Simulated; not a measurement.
TaNb$_{3}$O$_{10}$: single-point calculation

System: TaNb$_{3}$O$_{10}$ (Cm, 14 atoms in the cell).
Method: DFT, PBE, plane waves, PAW, no spin polarisation.

The structure derives from a Materials Project entry.

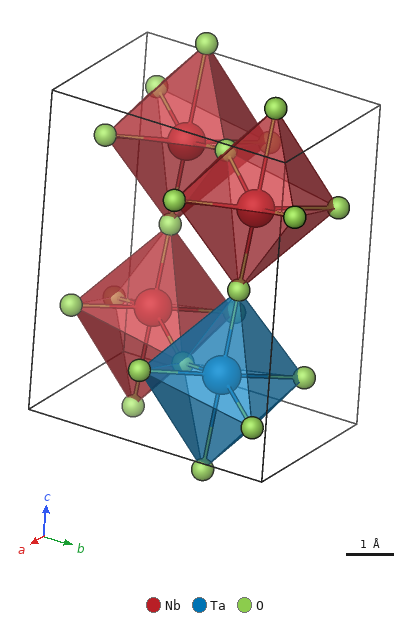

**Figure 1.** The structure (polyhedral view of the cell of the calculation, seen slightly off an axis; polyhedra are completed across the faces of the cell).

Input
```yaml
crystal:
  lattice:
    - [3.8574866386, -3.8813526442, -0.029481247]
    - [3.8574866386, 3.8813526442, -0.029481247]
    - [-1.8764420417, 0.0, 6.5999362519]
  atoms:
    - { symbol: Nb, position: [0.8222220493, 0.8222220493, 0.7847434681] }
    - { symbol: Nb, position: [0.3209504077, 0.3209504077, 0.7893310285] }
    - { symbol: Nb, position: [0.1770428766, 0.1770428766, 0.2100507448] }
    - { symbol: Ta, position: [0.6761708341, 0.6761708341, 0.2030286509] }
    - { symbol: O, position: [0.0749928593, 0.5751558191, 0.7990940267] }
    - { symbol: O, position: [0.5751558191, 0.0749928593, 0.7990940267] }
    - { symbol: O, position: [0.9274341436, 0.4252065043, 0.2057836707] }
    - { symbol: O, position: [0.4252065043, 0.9274341436, 0.2057836707] }
    - { symbol: O, position: [0.5937025853, 0.5937025853, 0.8729240442] }
    - { symbol: O, position: [0.0913712577, 0.0913712577, 0.8668940565] }
    - { symbol: O, position: [0.4073500177, 0.4073500177, 0.1308428292] }
    - { symbol: O, position: [0.9084718788, 0.9084718788, 0.1326833902] }
    - { symbol: O, position: [0.2512673813, 0.2512673813, 0.5013171217] }
    - { symbol: O, position: [0.7486613854, 0.7486613854, 0.4984292711] }
basis:
  ecutwfc: 420
kpoints:
  mp_grid: { grid: [6, 6, 4] }
hamiltonian:
  xc: pbe
scf:
  occupations: { method: gaussian, width: 0.15 }
  initial_density: { chi_scale: 0.0 }
output:
  forces: true
  eigenvalues: true
  stress: true
```

Machine: 2 threads of Intel Xeon @ 2.50GHz (Skylake/Cascade Lake), 189 GiB of memory available, shared host.

Launch command:
```bash
dft run input.yaml --threads 2 --pin off --max-ram 5120MiB --backend cpu --events-out ev --progress --plain --runs-dir out
```

What the program printed
```
Engine: dft, x86_64-unknown-linux-gnu
Pseudopotentials: kind: paw
Pseudopotential: Nb, paw, valence charge 13, recommended cutoff 420 eV (normal), Nb.paw
Pseudopotential: Ta, paw, valence charge 13, recommended cutoff 420 eV (normal), Ta.paw
Pseudopotential: O, paw, valence charge 6, recommended cutoff 420 eV (normal), O.paw
Functional definition: PBE
  parameter kappa = 0.804
  parameter beta = 0.06672455060314922
  exchange = pbe_x(kappa = kappa, mu = beta*pi^2/3)
  correlation = pbe_c(beta = beta)
Crystal: 14 atoms, lattice volume = 197.203 Å³
Basis set: ecut = 420 eV, 3837 PW (Γ), exchange–correlation on 80×80×96 points (8 copies of the dense FFT grid, shifted against one another)
Bands: 70, of which v1, the nominal top of the filled ones, is band 56 counted from 1 (55 counted from 0)
Symmetry: 2 space group operations
Space group: Cm (ITA 8), of the structure as read, at distance tolerance 5.8e-5 Å
k-points: 47 of 144 (time reversal used)
Non-local potential: Nb, projectors of the file, l = 0: 3, l = 1: 2, l = 2: 2, l = 3: 1
Non-local potential: Ta, projectors of the file, l = 0: 3, l = 1: 2, l = 2: 2, l = 3: 1
Non-local potential: O, projectors of the file, l = 0: 2, l = 1: 2, l = 2: 1
PAW form: soft (Blöchl's): semilocal exchange-correlation on the pseudo side does not see the compensation charge
PAW one-centre angular grid: Nb, 590 points (default); XC on 64 Gauss nodes
PAW one-centre angular grid: Ta, 590 points (default); XC on 64 Gauss nodes
PAW one-centre angular grid: O, 110 points (default); XC on 64 Gauss nodes
Initial density: superposition of atomic densities (chi_scale 0, normalization cell)
Initial wavefunctions: pseudopotential atomic-orbital guess
Functional: x = pbe(κ = 0.804, μ = 0.2195149727645171), c = pbe(β = 0.06672455060314922)
SCF iter   1: F=—  HF=-29306.037534 eV  |F-HF|=—  |Δ(HF+E_count)|=         —  Δρ=2.20e-1  dr2=1.06e2  ethr=3.10e-3  ⟨swp⟩=4.3  Hψ=12630  notcnv=0
preconditioner: auto → Resta (q_TF=auto, 2.483 Å⁻¹)  ε∞=3.2  [insulator: Δε(μ)=6.586 eV  Ē_g=17.613 eV  σ=0.150 eV  W_gap=1.00  n_scr=46 (ndim 8)  ℏωp=26.2 eV  f_vac=0.082  D(μ)=0.00/eV (n_scr^D=0)  ε∞_Penn≈3.2]
SCF iter   2: F=—  HF=-29278.046373 eV  |F-HF|=—  |Δ(HF+E_count)|=    2.80e1  Δρ=9.23e-2  dr2=7.50e0  ethr=3.10e-3  ⟨swp⟩=4.0  Hψ=8570  notcnv=0  defer=415
SCF iter   3: F=—  HF=-29276.627209 eV  |F-HF|=—  |Δ(HF+E_count)|=    1.42e0  Δρ=3.37e-2  dr2=1.50e0  ethr=3.10e-3  ⟨swp⟩=2.2  Hψ=5577  notcnv=0  defer=178
automatic band count: iteration 3 solves 65 bands in place of 70: the levels show a gap, and the empty bands left out lie too high to hold charge; the band table lists the bands solved (type scf.n_extra_bands for more)
SCF iter   4: F=—  HF=-29276.766282 eV  |F-HF|=—  |Δ(HF+E_count)|=   1.39e-1  Δρ=2.96e-2  dr2=1.82e0  ethr=1.34e-3  ⟨swp⟩=3.4  Hψ=5749  notcnv=0  defer=178
SCF iter   5: F=—  HF=-29276.474906 eV  |F-HF|=—  |Δ(HF+E_count)|=   2.91e-1  Δρ=9.53e-3  dr2=2.66e-1  ethr=1.34e-3  ⟨swp⟩=2.0  Hψ=5023  notcnv=0  defer=173
SCF iter   6: F=—  HF=-29276.462721 eV  |F-HF|=—  |Δ(HF+E_count)|=   1.22e-2  Δρ=7.97e-3  dr2=1.91e-1  ethr=2.38e-4  ⟨swp⟩=2.8  Hψ=5499  notcnv=0  defer=173
SCF iter   7: F=—  HF=-29276.433639 eV  |F-HF|=—  |Δ(HF+E_count)|=   2.91e-2  Δρ=3.87e-3  dr2=4.37e-2  ethr=1.71e-4  ⟨swp⟩=2.0  Hψ=3877  notcnv=0  defer=173
SCF iter   8: F=—  HF=-29276.426153 eV  |F-HF|=—  |Δ(HF+E_count)|=   7.49e-3  Δρ=1.41e-3  dr2=5.31e-3  ethr=3.90e-5  ⟨swp⟩=2.0  Hψ=3794  notcnv=0  defer=173
SCF iter   9: F=—  HF=-29276.426005 eV  |F-HF|=—  |Δ(HF+E_count)|=   1.47e-4  Δρ=6.25e-4  dr2=1.24e-3  ethr=4.74e-6  ⟨swp⟩=2.0  Hψ=4163  notcnv=0  defer=173
SCF iter  10: F=—  HF=-29276.425821 eV  |F-HF|=—  |Δ(HF+E_count)|=   1.85e-4  Δρ=7.05e-5  dr2=9.67e-6  ethr=1.10e-6  ⟨swp⟩=2.2  Hψ=4430  notcnv=0  defer=173
SCF iter  11: F=—  HF=-29276.425812 eV  |F-HF|=—  |Δ(HF+E_count)|=   8.35e-6  Δρ=4.61e-5  dr2=4.24e-6  ethr=8.63e-9  ⟨swp⟩=2.1  Hψ=5422  notcnv=0  defer=173
SCF iter  12: F=—  HF=-29276.425815 eV  |F-HF|=—  |Δ(HF+E_count)|=   2.53e-6  Δρ=2.22e-5  dr2=8.87e-7  ethr=3.78e-9  ⟨swp⟩=2.0  Hψ=4670  notcnv=0  defer=173
SCF iter  13: F=-29276.425815 eV  HF=-29276.425815 eV  |F-HF|=7.26e-8  |Δ(HF+E_count)|=   2.06e-7  Δρ=6.22e-6  dr2=7.19e-8  ethr=8.93e-11  ⟨swp⟩=11.3  Hψ=15560  notcnv=0
SCF 1 converged in 13 iterations: F = -29276.425815 eV  dr2 = 7.19e-8
  greatest PAW one-centre occupation: 0.999 electrons in one spin orbital (limit 2), on the Ta atom at site 3 (counted from 0), in its partial waves of l = 0
```

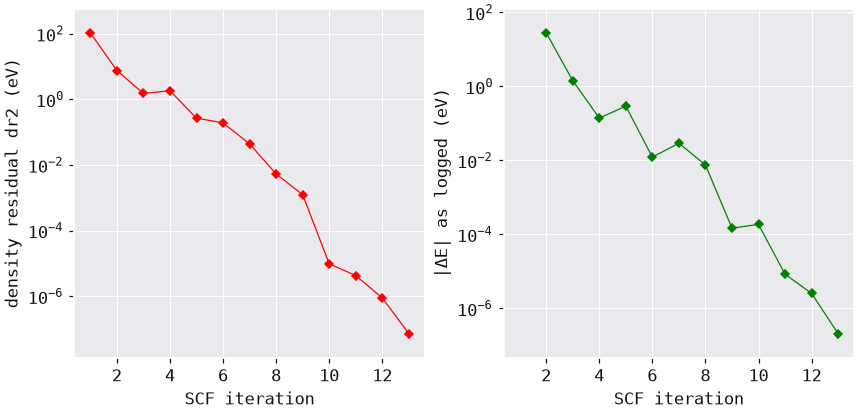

**Figure 2.** Convergence of the self-consistent field: density residual dr2 and size of the energy change against the SCF iteration. The residual falls almost steadily, with no more than small rises.

```
SCF converged after 13 iterations
Free energy (F): -29276.425815 eV
Harris-Foulkes:  -29276.425815 eV  (|F-HF|=7.26e-8)
Internal energy: -29276.425815 eV  (E = F + TS)
E sigma→0 (E₀):  -29276.425815 eV
Fermi energy:    7.428539 eV
--- Per-component energies (eV) ---
  E_band       = -1008.767034
  E_kinetic    = 3288.042031
  E_local      = -9289.182017  (includes V_loc(G=0)·N_el)
  E_nonlocal   = 835.355874
  E_hartree    = 3360.350056
  E_xc         = -1478.743142
  E_vxc        = -1778.014213  (∫ρ·V_xc dr)
  E_paw        = -19191.998496  (= ΣΔE_a)
  E_vpaw       = -785.699756  (= ΣTr[D̂ρ^β])
  E_aug_tail   = 0.024548  (compensation charges beyond the density's cutoff)
  E_ewald      = -6800.274669
  E_smearing   = -0.000000  (= −TS)
  E_closure    = -0.000000  (closes the sum)
  Σ components = -29276.425815   (vs F -29276.425815, Δ=0.00e0)
--- Forces (eV/Å), atoms counted from 1 ---
  atom   1  Nb    -0.00507205     0.00000000     0.00111225
  atom   2  Nb    -0.00232732     0.00000000    -0.00029039
  atom   3  Nb    -0.00318104     0.00000000    -0.00785508
  atom   4  Ta    -0.00339836     0.00000000    -0.00155560
  atom   5  O     -0.00056441    -0.00195992    -0.00125771
  atom   6  O     -0.00056441     0.00195992    -0.00125771
  atom   7  O      0.00132500    -0.00338722     0.00014246
  atom   8  O      0.00132500     0.00338722     0.00014246
  atom   9  O      0.00295849     0.00000000    -0.00135359
  atom  10  O      0.00230972     0.00000000    -0.00051426
  atom  11  O      0.00215617     0.00000000     0.00219744
  atom  12  O      0.00579756     0.00000000     0.00109743
  atom  13  O     -0.00077784     0.00000000     0.00573041
  atom  14  O      0.00000700     0.00000000     0.00362764
  max |Σ_I F_I| component: 3.42e-5 eV/Å
--- Stress (GPa, compression-positive) ---
       -0.005385       0.000000       0.004835
        0.000000       0.018300       0.000000
        0.004835       0.000000      -0.009154
  P = ⅓ Tr σ = 0.0013 GPa (0.013 kbar)
--- Band table (eV; the first three rows and the last of 47) ---
  k-point 0: bands = ["-61.2559", "-48.5821", "-48.5659", "-48.5433", "-27.8783", "-27.8619", "-27.7110", "-24.9328", "-24.8359", "-24.8191", "-24.7414", "-24.7080", "-24.6672", "-24.6554", "-24.6349", "-24.5713", "-11.4578", "-10.8261", "-10.5429", "-10.3258", "-10.2493", "-10.2162", "-10.1402", "-9.9229", "-8.8798", "-8.8449", "0.8743", "0.9778", "1.3496", "1.6323", "1.7536", "1.7698", "1.8148", "1.8829", "1.9432", "1.9566", "2.7802", "3.0952", "3.3176", "3.4482", "3.4819", "4.0747", "4.1459", "4.3085", "4.6392", "4.7263", "4.9734", "5.1048", "5.5219", "5.6951", "5.7273", "5.9332", "5.9483", "5.9506", "6.5021", "6.6064", "8.2658", "8.7251", "8.7953", "9.2453", "10.3612", "10.4125", "10.9407", "11.3933", "11.7593"]
  k-point 1: bands = ["-61.2559", "-48.5818", "-48.5659", "-48.5435", "-27.8774", "-27.8619", "-27.7110", "-24.9113", "-24.8365", "-24.8197", "-24.7414", "-24.7137", "-24.6798", "-24.6606", "-24.6346", "-24.5716", "-11.3848", "-10.8337", "-10.5461", "-10.3620", "-10.3027", "-10.1862", "-10.1389", "-9.9241", "-8.8799", "-8.8448", "0.8877", "0.9670", "1.0856", "1.4132", "1.6229", "1.7502", "1.7908", "1.8509", "1.9097", "2.7083", "2.7672", "2.7886", "3.5627", "3.7098", "4.0294", "4.0634", "4.0844", "4.1637", "4.3394", "4.5385", "4.9937", "5.2085", "5.5798", "5.6342", "5.6949", "5.8690", "5.8878", "5.9347", "6.5161", "6.5980", "8.2555", "8.7374", "8.8330", "9.3354", "10.2975", "10.4007", "10.8801", "11.3959", "11.7729"]
  k-point 2: bands = ["-61.2559", "-48.5815", "-48.5660", "-48.5437", "-27.8766", "-27.8618", "-27.7110", "-24.8810", "-24.8418", "-24.8204", "-24.7414", "-24.7259", "-24.6952", "-24.6605", "-24.6343", "-24.5719", "-11.2982", "-10.8457", "-10.5540", "-10.4318", "-10.3031", "-10.1799", "-10.1390", "-9.9240", "-8.8799", "-8.8447", "0.8229", "0.8755", "0.9811", "1.4002", "1.6288", "1.7211", "1.7707", "1.7771", "1.8814", "2.7809", "3.0875", "3.2919", "3.3319", "3.6899", "3.9373", "4.0089", "4.0736", "4.1423", "4.2517", "4.7207", "5.0149", "5.3555", "5.4972", "5.6943", "5.6947", "5.7682", "5.8029", "5.9412", "6.5018", "6.6074", "8.2456", "8.7492", "8.8686", "9.2377", "10.1885", "10.4406", "10.9268", "11.3944", "11.6183"]
  k-point 46: bands = ["-61.2559", "-48.5807", "-48.5669", "-48.5436", "-27.8766", "-27.8623", "-27.7115", "-24.8854", "-24.8464", "-24.8155", "-24.7482", "-24.7269", "-24.6951", "-24.6564", "-24.6339", "-24.5666", "-11.2143", "-10.8186", "-10.6235", "-10.3528", "-10.2948", "-10.2482", "-10.1295", "-9.9471", "-8.9481", "-8.8376", "0.8205", "0.9367", "1.2600", "1.2900", "1.3267", "1.6291", "1.8046", "2.5581", "2.5718", "2.8989", "3.2114", "3.5093", "3.5837", "3.5984", "3.8308", "4.0854", "4.0872", "4.1905", "4.2516", "4.4476", "4.5222", "4.9351", "4.9528", "5.1140", "5.2849", "5.4088", "5.4956", "5.6194", "5.7850", "6.2299", "8.5831", "9.1714", "9.9097", "10.1767", "10.5288", "10.8418", "10.8734", "11.2074", "11.3563"]
```

Summary

```tsv
quantity	value
outcome	converged
space group (tolerance 0.01 Å)	Cm (8)
electrons treated	112
free energy	−29276.4258 eV
Fermi energy	7.429 eV
gap on the k-point mesh	1.64 eV
pressure	0.00 GPa
largest force (length of the vector)	0.008 eV/Å
wall time	63 s (CPU time 2.1 min)
peak memory	0.77 GiB
```

Remarks

Settings chosen away from the usual ones: scf.occupations.width set to 0.15 (from 0.02); scf.initial_density.chi_scale set to 0.0. Spin–orbit coupling is left out, which matters for Ta.
